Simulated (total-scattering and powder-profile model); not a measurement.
# Peak widths in the powder pattern of MnO₂: size and strain

MnO₂, trigonal, space group R3̄m (No. 166); a = 2.857 Å and c = 13.752 Å (computed by DFT). The lines were simulated for X-rays of 0.4959 Å with everything equal but the crystallites: large ones, ones of 30 nm and 12 nm, and ones with a microstrain of 0.2 %. The left panel shows the shape that the simulation gives one line, without its neighbours; the right one shows the widths of all lines.

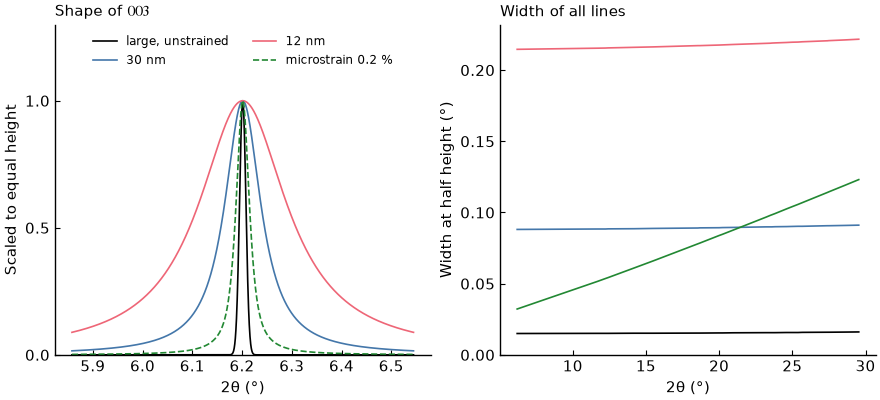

(003) at 6.2° is 0.015° wide for large, unstrained crystallites, which is the instrument's share, and 0.215° for crystallites of 12 nm. Scherrer's formula D = 0.9λ/(β cos θ), with the difference of 0.200° as β, gives 12.8 nm, close to the 12 nm put in. Microstrain, a spread of the lattice constants, broadens lines by 4ε tan θ and so acts most at high angles (0.032° to 0.123° wide over this range at 0.2 %), while the size broadens them by 1/cos θ, nearly evenly at low angles. That difference tells the two apart. The run says nothing on whether this crystal structure is the stable one.
